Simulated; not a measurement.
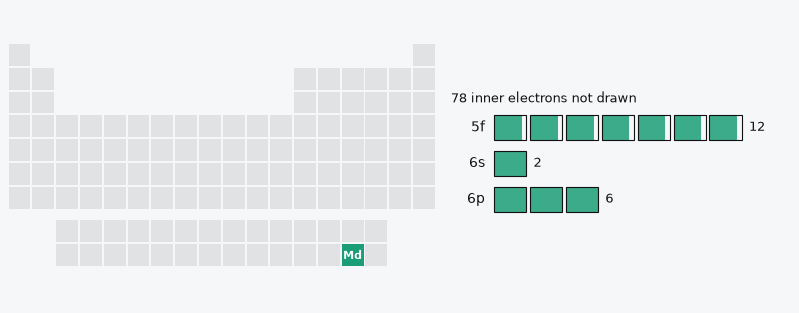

Fig. 1: Left, the place of mendelevium in the periodic table; right, the outer shells as the input fills them: a box for each of the 2l + 1 orbitals, shaded by the share of the shell that is filled, with the electron count at the right.

## Md³⁺: atomic calculation

The mendelevium ion Md³⁺ in the configuration [Rn] 5f12 (open shells shared over both j by 2j + 1). Computed at this level: Dirac Kohn-Sham, PBE, spin-unpolarised, spherical densities, finite nucleus (the in-house radial solver).

Key numbers:

| quantity | value |
| --- | --- |
| outcome | converged |
| total energy | −35809.4083 hartree |
| kinetic energy | 46421.8297 hartree |
| electron–nucleus energy | −94732.4242 hartree |
| Hartree energy | 13072.2045 hartree |
| exchange–correlation energy | −571.018394 hartree |
| radius at density 0.001 e/bohr³ | 3.30 bohr |
| SCF iterations | 15 |
| hardware | 1 CPU thread, shared host |

Input:
```
Z 101
configuration [Rn] 5f12
relativity Dirac
functional pbe,pbe
spin unpolarised
j_filling average
nucleus finite rms 5.8921 fm
c 137.035999084
```

Energies in input and log are in hartree, lengths in bohr (the nuclear radius in fm).

The program's output:
```
1s1/2   1   2.0000       -5357.86338379
2s1/2   1   2.0000       -1038.94176237
2p1/2   1   2.0000       -1006.85352735
2p3/2   1   4.0000        -780.54287720
3s1/2   1   2.0000        -270.58232134
3p1/2   1   2.0000        -255.50518484
3p3/2   1   4.0000        -202.10169671
3d3/2   1   4.0000        -178.37110329
3d5/2   1   6.0000        -168.19127086
4s1/2   1   2.0000         -73.28002234
4p1/2   1   2.0000         -66.20737138
4p3/2   1   4.0000         -51.64543427
4d3/2   1   4.0000         -40.48765026
4d5/2   1   6.0000         -37.91732303
4f5/2   1   6.0000         -23.21450262
4f7/2   1   8.0000         -22.49619671
5s1/2   1   2.0000         -17.72922396
5p1/2   1   2.0000         -14.78060737
5p3/2   1   4.0000         -10.97578385
5d3/2   1   4.0000          -6.65780557
5d5/2   1   6.0000          -6.09584574
5f5/2   1   5.1429          -1.34958660
5f7/2   1   6.8571          -1.26610856
6s1/2   1   2.0000          -3.34687585
6p1/2   1   2.0000          -2.45074640
6p3/2   1   4.0000          -1.83890222
Etot -35809.40834473122
Ekin 46421.82972709308
Encl -94732.42417235544
Eh 13072.204494422986
Exc -571.0183938918387
err 1.1406413880286277e-08
it 15
```

Orbitals:

```tsv
orbital	occupation	energy (eV)	⟨r⟩ (bohr)	outer maximum (bohr)
1s	2	−145794.9	0.01181	0.00678
2s	2	−28271.0	0.04866	0.0418
2p1/2	2	−27397.9	0.03877	0.0289
2p3/2	4	−21239.7	0.05031	0.0391
3s	2	−7362.9	0.1274	0.119
3p1/2	2	−6952.7	0.1188	0.109
3p3/2	4	−5499.5	0.1394	0.129
3d3/2	4	−4853.7	0.1196	0.0986
3d5/2	6	−4576.7	0.1255	0.104
4s	2	−1994.1	0.2746	0.263
4p1/2	2	−1801.6	0.2712	0.258
4p3/2	4	−1405.3	0.3103	0.296
4d3/2	4	−1101.7	0.3037	0.282
4d5/2	6	−1031.8	0.3148	0.293
4f5/2	6	−631.699	0.2970	0.244
4f7/2	8	−612.153	0.3023	0.248
5s	2	−482.437	0.5567	0.535
5p1/2	2	−402.201	0.5724	0.545
5p3/2	4	−298.666	0.6542	0.619
5d3/2	4	−181.168	0.7130	0.654
5d5/2	6	−165.876	0.7407	0.677
6s	2	−91.073	1.219	1.12
6p1/2	2	−66.688	1.346	1.20
6p3/2	4	−50.039	1.599	1.42
5f5/2	5.143	−36.724	1.020	0.793
5f7/2	6.857	−34.453	1.051	0.809
```

Slater integrals of the outer shells (hartree):

```
       integral   value
F0(5f7/2,5f7/2)  0.8671
F2(5f7/2,5f7/2)  0.4287
F4(5f7/2,5f7/2)  0.2797
F6(5f7/2,5f7/2)  0.2054
F0(5f7/2,5f5/2)  0.8800
F2(5f7/2,5f5/2)  0.4354
F4(5f7/2,5f5/2)  0.2843
F6(5f7/2,5f5/2)  0.2088
G0(5f7/2,5f5/2)  0.8770
G2(5f7/2,5f5/2)  0.4346
G4(5f7/2,5f5/2)  0.2839
G6(5f7/2,5f5/2)  0.2085
F0(5f7/2,6p3/2)  0.6489
F2(5f7/2,6p3/2)  0.2722
G2(5f7/2,6p3/2)  0.1643
G4(5f7/2,6p3/2)  0.1230
F0(5f7/2,6p1/2)  0.7353
F2(5f7/2,6p1/2)  0.3422
G2(5f7/2,6p1/2)  0.2456
G4(5f7/2,6p1/2)  0.1783
```

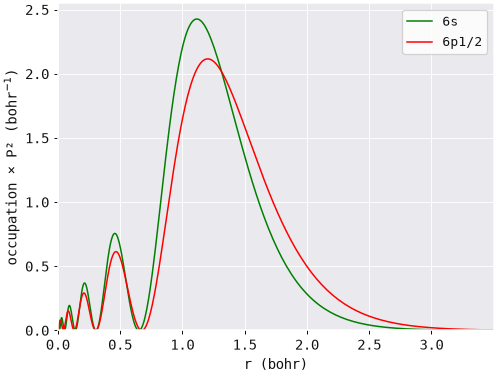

Fig. 2: The radial probability densities P² (large components) of 6s and 6p1/2, each times its occupation. 6s: outer maximum at 1.12 bohr, ⟨r⟩ = 1.22 bohr, 5 nodes, eigenvalue −91.1 eV; 6p1/2: outer maximum at 1.20 bohr, ⟨r⟩ = 1.35 bohr, 4 nodes, eigenvalue −66.7 eV. The innermost lobes are too small to be seen at this scale.

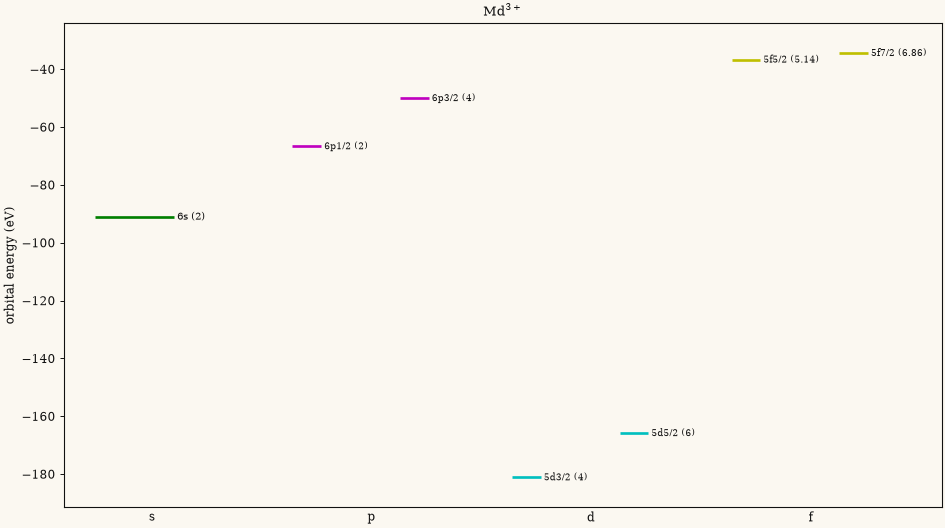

Fig. 3: The outer levels are drawn by angular momentum (occupations in brackets, the lower j at the left of each column). The highest occupied level is 5f7/2 at −34.5 eV. The highest 4 occupied levels, from the top down, are 5f7/2 (−34.5 eV), 5f5/2 (−36.7 eV), 6p3/2 (−50.0 eV), 6p1/2 (−66.7 eV). Spin-orbit splittings: 5f 2.27 eV, 6p 16.6 eV, 5d 15.3 eV.

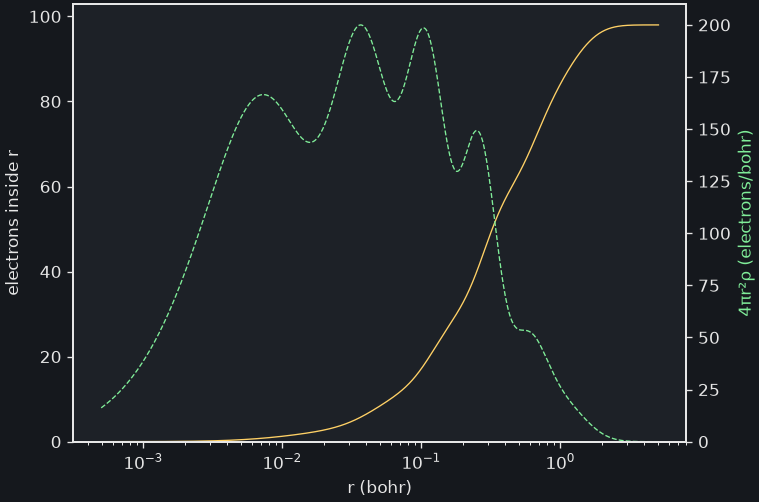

Fig. 4: The number of electrons inside radius r (solid) and the radial density 4πr²ρ (dashed). The count levels off at 98 electrons. Half of them lie within 0.315 bohr, 90 % within 1.18 bohr and 99 % within 2.18 bohr. The radial density has minima at 0.0157, 0.0643 and 0.181 bohr, where the count stands at 2.1, 10.8 and 30.3; these part the shells that the density resolves.

The run behind this needed 0.24 s of wall time on one thread (processor not recorded).
